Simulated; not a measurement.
**Al: biaxial against axial strain**

The task, for Al: strain the cell in the xy plane and along z independently.

Method: DFT PBEsol, scalar-relativistic, plane waves, PAW.

## 1. The system as given

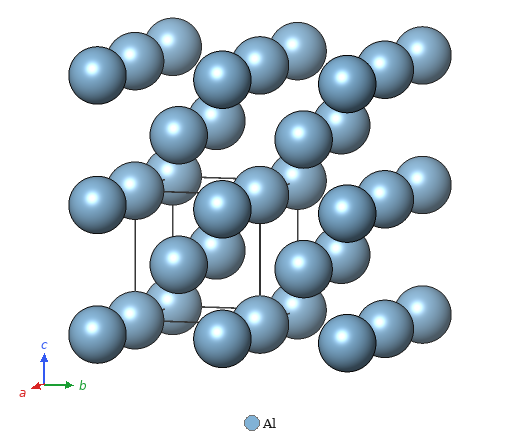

Start, viewed slightly off an axis; aluminium light blue. 2×2×2 cells are drawn. Atoms on the faces are drawn again on the opposite ones. The cell drawn here is the conventional one.

As a file:

```cif
data_structure
_symmetry_space_group_name_H-M 'P 1'
_symmetry_Int_Tables_number 1
_cell_length_a 2.7561
_cell_length_b 2.7561
_cell_length_c 2.7561
_cell_angle_alpha 109.471
_cell_angle_beta 109.471
_cell_angle_gamma 109.471
_cell_volume 16.12
loop_
_atom_site_label
_atom_site_type_symbol
_atom_site_fract_x
_atom_site_fract_y
_atom_site_fract_z
_atom_site_occupancy
Al1 Al 0.00000 0.00000 0.00000 1
```

It goes back to an entry of the Materials Project, which need not be the stable form.

The cell is taken as given, not relaxed at this level.

## 2. Zero of energy

Reference values: F = -524.4488 eV; pressure 2.21 GPa; largest force 0.000 eV/Å; gap on the mesh none (metal). It was computed beforehand with the settings of the runs below.

## 3. Next: biaxial against axial strain

The cell is strained by p along both x and y and by q along z, with fractional coordinates fixed.

## 4. p = -0.050, q = -0.050

input.yaml

```yaml
crystal:
  lattice:
    - [-1.5116577555, 1.5116577555, 1.5116577555]
    - [1.5116577555, -1.5116577555, 1.5116577555]
    - [1.5116577555, 1.5116577555, -1.5116577555]
  atoms:
    - { symbol: Al, position: [0.0, 0.0, 0.0] }
basis:
  ecutwfc: 420
kpoints:
  mp_grid: { grid: [20, 20, 20] }
hamiltonian:
  xc: pbesol
scf:
  occupations: { method: gaussian, width: 0.15 }
output:
  forces: true
  stress: true
  eigenvalues: true
```

Started as:

```bash
dft run input.yaml --threads 1 --pin off --max-ram 2560MiB --backend cpu --events-out ev --progress --plain --runs-dir out
```

The log of the run (excerpt; [...] marks lines left out):

```text
Warning: RAYON_NUM_THREADS=1 ignored (pool sized by the plan → 1); use --threads N
[...]
Pseudopotentials: kind: paw
Pseudopotential: Al, paw, valence charge 3, recommended cutoff 420 eV (normal), Al.paw
Functional definition: PBEsol
[...]
Crystal: 1 atoms, lattice volume = 13.817 Å³
Basis set: ecut = 420 eV, 249 PW (Γ), exchange–correlation on 36×36×36 points (8 copies of the dense FFT grid, shifted against one another)
Bands: 6, of which v1, the nominal top of the filled ones, is band 2 counted from 1 (1 counted from 0)
Symmetry: 48 space group operations
Space group: Im-3m (ITA 229), of the structure as read, at distance tolerance 2.4e-5 Å
k-points: 256 of 8000
[...]
SCF iter   6: F=-524.307392 eV  HF=-524.307392 eV  |F-HF|=1.14e-13  |Δ(HF+E_count)|=  1.14e-13  Δρ=5.38e-9  dr2=1.56e-15  ethr=1.00e-12  ⟨swp⟩=2.0  Hψ=5138  notcnv=0
[...]
SCF converged after 6 iterations
Free energy (F): -524.307392 eV
[...]
E sigma→0 (E₀):  -524.304626 eV
Entropy (-TS):   -0.005532 eV (-5.532 meV/atom)
Fermi energy:    9.873133 eV
[...]
--- Forces (eV/Å), atoms counted from 1 ---
  atom   1  Al     0.00000000    -0.00000000    -0.00000000
[...]
--- Stress (GPa, compression-positive) ---
       19.627247       0.000000       0.000000
       -0.000000      19.627247      -0.000000
        0.000000       0.000000      19.627247
  P = ⅓ Tr σ = 19.6272 GPa (196.272 kbar)
--- Band table (eV; the first three rows and the last of 256) ---
  k-point 0: bands = ["-2.5422", "24.1059", "24.1059", "24.1059", "27.3494", "27.3494"]
[...]
```

Wall time 3 s (1 thread of Intel Xeon at 2.50GHz (Skylake/Cascade Lake), shared host); peak memory 0.3 GiB.

## 5. Point p = -0.050, q = 0.000

Changes to input.yaml since step 4:

```diff
@@ -2,5 +2,5 @@
   lattice:
-    - [-1.5116577555, 1.5116577555, 1.5116577555]
-    - [1.5116577555, -1.5116577555, 1.5116577555]
-    - [1.5116577555, 1.5116577555, -1.5116577555]
+    - [-1.5116577555, 1.5116577555, 1.59121869]
+    - [1.5116577555, -1.5116577555, 1.59121869]
+    - [1.5116577555, 1.5116577555, -1.59121869]
   atoms:
```

Started as:

```bash
dft run input.yaml --threads 1 --pin off --max-ram 2560MiB --backend cpu --events-out ev --progress --plain --runs-dir out
```

The log of the run (excerpt; [...] marks lines left out):

```text
Warning: RAYON_NUM_THREADS=1 ignored (pool sized by the plan → 1); use --threads N
[...]
[... 3 set-up lines as earlier in the session ...]
[...]
Crystal: 1 atoms, lattice volume = 14.544 Å³
Basis set: ecut = 420 eV, 289 PW (Γ), exchange–correlation on 36×36×36 points (8 copies of the dense FFT grid, shifted against one another)
[...]
Entropy (-TS):   -0.004399 eV (-4.399 meV/atom)
Fermi energy:    9.268949 eV
[...]
--- Forces (eV/Å), atoms counted from 1 ---
  atom   1  Al     0.00000000     0.00000000     0.00000000
[...]
--- Stress (GPa, compression-positive) ---
       11.615180       0.000000       0.000000
        0.000000      11.615180       0.000000
        0.000000       0.000000      14.527543
  P = ⅓ Tr σ = 12.5860 GPa (125.860 kbar)
--- Band table (eV; the first three rows and the last of 641) ---
  k-point 0: bands = ["-2.7590", "22.7977", "22.7977", "24.0541", "25.5070", "25.6804"]
[...]
```

Wall time 8.1 s (1 thread of Intel Xeon at 2.50GHz (Skylake/Cascade Lake), shared host); peak memory 0.36 GiB.

## 6. Point p = -0.050, q = 0.050

Changes to input.yaml since step 5:

```diff
@@ -2,5 +2,5 @@
   lattice:
-    - [-1.5116577555, 1.5116577555, 1.59121869]
-    - [1.5116577555, -1.5116577555, 1.59121869]
-    - [1.5116577555, 1.5116577555, -1.59121869]
+    - [-1.5116577555, 1.5116577555, 1.6707796245]
+    - [1.5116577555, -1.5116577555, 1.6707796245]
+    - [1.5116577555, 1.5116577555, -1.6707796245]
   atoms:
```

Started as:

```bash
dft run input.yaml --threads 1 --pin off --max-ram 2560MiB --backend cpu --events-out ev --progress --plain --runs-dir out
```

The log of the run (excerpt; [...] marks lines left out):

```text
[...]
SCF converged after 6 iterations
Free energy (F): -524.441544 eV
[...]
E sigma→0 (E₀):  -524.439431 eV
Entropy (-TS):   -0.004227 eV (-4.227 meV/atom)
Fermi energy:    8.699890 eV
[...]
--- Forces (eV/Å), atoms counted from 1 ---
  atom   1  Al     0.00000000     0.00000000     0.00000000
[...]
--- Stress (GPa, compression-positive) ---
        5.420722       0.000000      -0.000000
        0.000000       5.420722      -0.000000
        0.000000       0.000000      10.224690
  P = ⅓ Tr σ = 7.0220 GPa (70.220 kbar)
--- Band table (eV; the first three rows and the last of 641) ---
  k-point 0: bands = ["-2.9529", "21.6980", "21.6980", "23.9562", "24.0094", "24.1175"]
[...]
```

Run time: 7.5 s. Hardware: 1 thread of Intel Xeon at 2.50GHz (Skylake/Cascade Lake), shared host; peak memory 0.36 GiB.

## 7. p = 0.000, q = -0.050

Changes to input.yaml since step 6:

```diff
@@ -2,5 +2,5 @@
   lattice:
-    - [-1.5116577555, 1.5116577555, 1.6707796245]
-    - [1.5116577555, -1.5116577555, 1.6707796245]
-    - [1.5116577555, 1.5116577555, -1.6707796245]
+    - [-1.59121869, 1.59121869, 1.5116577555]
+    - [1.59121869, -1.59121869, 1.5116577555]
+    - [1.59121869, 1.59121869, -1.5116577555]
   atoms:
```

Started as:

```bash
dft run input.yaml --threads 1 --pin off --max-ram 2560MiB --backend cpu --events-out ev --progress --plain --runs-dir out
```

The log of the run (excerpt; [...] marks lines left out):

```text
[...]
SCF converged after 6 iterations
Free energy (F): -524.430430 eV
[...]
E sigma→0 (E₀):  -524.428312 eV
Entropy (-TS):   -0.004235 eV (-4.235 meV/atom)
Fermi energy:    8.696086 eV
[...]
--- Forces (eV/Å), atoms counted from 1 ---
  atom   1  Al    -0.00000000     0.00000000    -0.00000000
[...]
--- Stress (GPa, compression-positive) ---
        7.518552       0.000000       0.000000
        0.000000       7.518552      -0.000000
        0.000000       0.000000       5.553431
  P = ⅓ Tr σ = 6.8635 GPa (68.635 kbar)
--- Band table (eV; the first three rows and the last of 641) ---
  k-point 0: bands = ["-2.9619", "21.4697", "22.7428", "22.7428", "24.1281", "24.1281"]
[...]
```

It took 7.8 s on 1 thread of Intel Xeon at 2.50GHz (Skylake/Cascade Lake), shared host; peak memory 0.37 GiB.

## 8. At p = 0.000, q = 0.050

Changes to input.yaml since step 7:

```diff
@@ -2,5 +2,5 @@
   lattice:
-    - [-1.59121869, 1.59121869, 1.5116577555]
-    - [1.59121869, -1.59121869, 1.5116577555]
-    - [1.59121869, 1.59121869, -1.5116577555]
+    - [-1.59121869, 1.59121869, 1.6707796245]
+    - [1.59121869, -1.59121869, 1.6707796245]
+    - [1.59121869, 1.59121869, -1.6707796245]
   atoms:
```

Started as:

```bash
dft run input.yaml --threads 1 --pin off --max-ram 2560MiB --backend cpu --events-out ev --progress --plain --runs-dir out
```

The log of the run (excerpt; [...] marks lines left out):

```text
[...]
SCF converged after 6 iterations
Free energy (F): -524.453924 eV
[...]
E sigma→0 (E₀):  -524.451187 eV
Entropy (-TS):   -0.005473 eV (-5.473 meV/atom)
Fermi energy:    7.603846 eV
[...]
--- Forces (eV/Å), atoms counted from 1 ---
  atom   1  Al     0.00000000     0.00000000     0.00000000
[...]
--- Stress (GPa, compression-positive) ---
       -2.201996       0.000000       0.000000
        0.000000      -2.201996      -0.000000
       -0.000000       0.000000      -0.000807
  P = ⅓ Tr σ = -1.4683 GPa (-14.683 kbar)
--- Band table (eV; the first three rows and the last of 641) ---
  k-point 0: bands = ["-3.3218", "20.2922", "20.2922", "21.3661", "21.6387", "21.9909"]
[...]
```

It took 8 s on 1 thread of Intel Xeon at 2.50GHz (Skylake/Cascade Lake), shared host; peak memory 0.37 GiB.

## 9. p = 0.050, q = -0.050

input.yaml

```yaml
crystal:
  lattice:
    - [-1.6707796245, 1.6707796245, 1.5116577555]
    - [1.6707796245, -1.6707796245, 1.5116577555]
    - [1.6707796245, 1.6707796245, -1.5116577555]
  atoms:
    - { symbol: Al, position: [0.0, 0.0, 0.0] }
basis:
  ecutwfc: 420
kpoints:
  mp_grid: { grid: [20, 20, 20] }
hamiltonian:
  xc: pbesol
scf:
  occupations: { method: gaussian, width: 0.15 }
output:
  forces: true
  stress: true
  eigenvalues: true
  write_density: true
  write_potential: true
  elf: true
  volumetric_format: npy
```

Started as:

```bash
dft run input.yaml --threads 1 --pin off --max-ram 2560MiB --backend cpu --events-out ev --progress --plain --runs-dir out
```

The log of the run (excerpt; [...] marks lines left out):

```text
[...]
SCF converged after 6 iterations
Free energy (F): -524.461148 eV
[...]
E sigma→0 (E₀):  -524.458708 eV
Entropy (-TS):   -0.004880 eV (-4.880 meV/atom)
Fermi energy:    7.627000 eV
[...]
--- Forces (eV/Å), atoms counted from 1 ---
  atom   1  Al     0.00000000     0.00000000     0.00000000
[...]
--- Stress (GPa, compression-positive) ---
       -0.443511       0.000000       0.000000
        0.000000      -0.443511       0.000000
        0.000000      -0.000000      -3.123321
  P = ⅓ Tr σ = -1.3368 GPa (-13.368 kbar)
--- Band table (eV; the first three rows and the last of 641) ---
  k-point 0: bands = ["-3.3158", "19.2138", "21.2244", "21.2244", "21.5877", "21.5877"]
[...]
```

Wall time 11 s (1 thread of Intel Xeon at 2.50GHz (Skylake/Cascade Lake), shared host); peak memory 0.38 GiB.

The maps below are laid out on this run's own conventional cell (a, b, c = 3.342, 3.342, 3.023 Å).

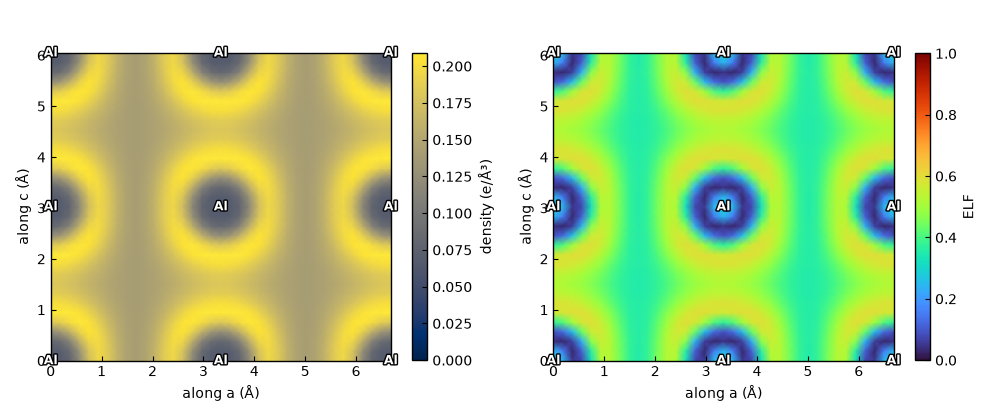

Density (left) and ELF (right) in a lattice plane of the grid's cell (edges 3.34 and 3.02 Å, at 0.000 of the third edge), which holds Al. Only atoms in the plane are labelled. Both are smooth fields of the valence electrons: close to the nuclei they are not physical.

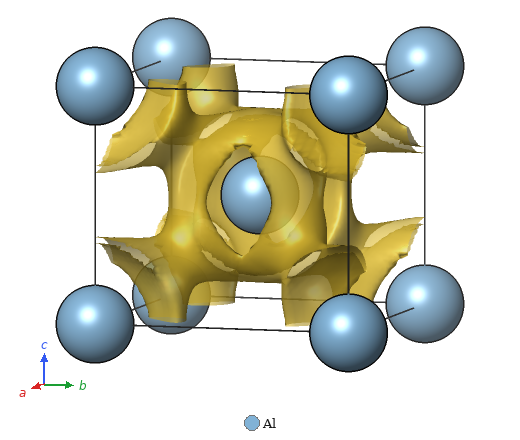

Surface of ELF = 0.59, drawn in one cell.

The highest ELF values outside the cores: 0.65 on the Al–Al line, 1.1 Å from Al.

## 10. Point p = 0.050, q = 0.000

input.yaml

```yaml
crystal:
  lattice:
    - [-1.6707796245, 1.6707796245, 1.59121869]
    - [1.6707796245, -1.6707796245, 1.59121869]
    - [1.6707796245, 1.6707796245, -1.59121869]
  atoms:
    - { symbol: Al, position: [0.0, 0.0, 0.0] }
basis:
  ecutwfc: 420
kpoints:
  mp_grid: { grid: [20, 20, 20] }
hamiltonian:
  xc: pbesol
scf:
  occupations: { method: gaussian, width: 0.15 }
output:
  forces: true
  stress: true
  eigenvalues: true
```

Started as:

```bash
dft run input.yaml --threads 1 --pin off --max-ram 2560MiB --backend cpu --events-out ev --progress --plain --runs-dir out
```

The log of the run (excerpt; [...] marks lines left out):

```text
[...]
SCF converged after 6 iterations
Free energy (F): -524.437313 eV
[...]
E sigma→0 (E₀):  -524.434744 eV
Entropy (-TS):   -0.005138 eV (-5.138 meV/atom)
Fermi energy:    7.122911 eV
[...]
--- Forces (eV/Å), atoms counted from 1 ---
  atom   1  Al     0.00000000     0.00000000     0.00000000
[...]
--- Stress (GPa, compression-positive) ---
       -3.878709       0.000000      -0.000000
        0.000000      -3.878709       0.000000
        0.000000       0.000000      -5.501829
  P = ⅓ Tr σ = -4.4197 GPa (-44.197 kbar)
--- Band table (eV; the first three rows and the last of 641) ---
  k-point 0: bands = ["-3.4821", "19.1545", "20.2425", "20.2425", "20.5109", "20.5109"]
[...]
```

It took 9.2 s on 1 thread of Intel Xeon at 2.50GHz (Skylake/Cascade Lake), shared host; peak memory 0.38 GiB.

## 11. Point p = 0.050, q = 0.050

input.yaml

```yaml
crystal:
  lattice:
    - [-1.6707796245, 1.6707796245, 1.6707796245]
    - [1.6707796245, -1.6707796245, 1.6707796245]
    - [1.6707796245, 1.6707796245, -1.6707796245]
  atoms:
    - { symbol: Al, position: [0.0, 0.0, 0.0] }
basis:
  ecutwfc: 420
kpoints:
  mp_grid: { grid: [20, 20, 20] }
hamiltonian:
  xc: pbesol
scf:
  occupations: { method: gaussian, width: 0.15 }
output:
  forces: true
  stress: true
  eigenvalues: true
  write_density: true
  write_potential: true
  elf: true
  volumetric_format: npy
```

Started as:

```bash
dft run input.yaml --threads 1 --pin off --max-ram 2560MiB --backend cpu --events-out ev --progress --plain --runs-dir out
```

The log of the run (excerpt; [...] marks lines left out):

```text
[...]
SCF converged after 6 iterations
Free energy (F): -524.404348 eV
[...]
E sigma→0 (E₀):  -524.402029 eV
Entropy (-TS):   -0.004639 eV (-4.639 meV/atom)
Fermi energy:    6.641555 eV
[...]
--- Forces (eV/Å), atoms counted from 1 ---
  atom   1  Al     0.00000000    -0.00000000     0.00000000
[...]
--- Stress (GPa, compression-positive) ---
       -6.617193       0.000000      -0.000000
       -0.000000      -6.617193      -0.000000
       -0.000000       0.000000      -6.617193
  P = ⅓ Tr σ = -6.6172 GPa (-66.172 kbar)
--- Band table (eV; the first three rows and the last of 256) ---
  k-point 0: bands = ["-3.6322", "19.1045", "19.1045", "19.1045", "19.6325", "19.6325"]
[...]
```

Run time: 5.4 s. Hardware: 1 thread of Intel Xeon at 2.50GHz (Skylake/Cascade Lake), shared host; peak memory 0.32 GiB.

The maps below are laid out on this run's own conventional cell (a, b, c = 3.342, 3.342, 3.342 Å).

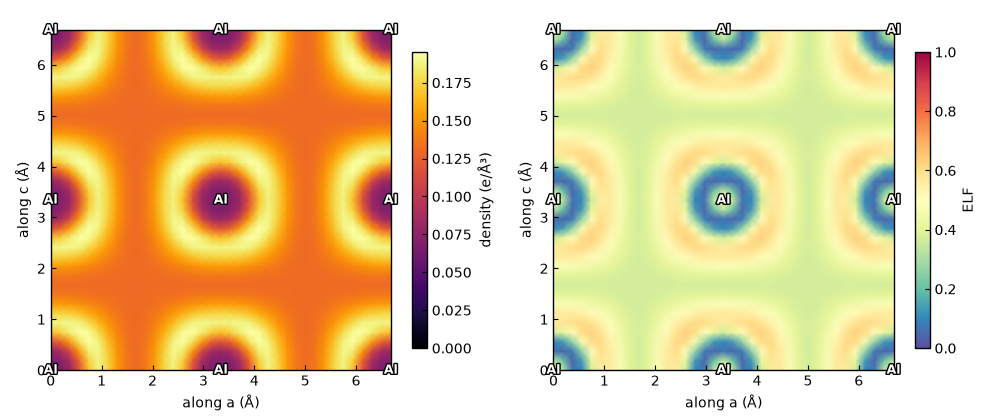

Density (left) and ELF (right) in a lattice plane of the grid's cell (edges 3.34 and 3.34 Å, at 0.000 of the third edge), which holds Al. Only atoms in the plane are labelled. Both are smooth fields of the valence electrons: close to the nuclei they are not physical.

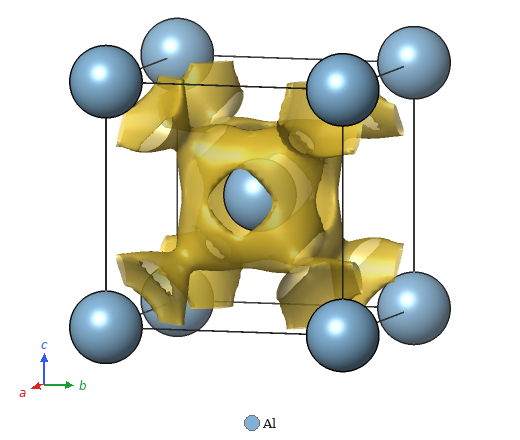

Surface of ELF = 0.61, drawn in one cell.

The highest ELF values outside the cores: 0.67 on the Al–Al line, 1.1 Å from Al.

(Continued in part 2 of 3.)
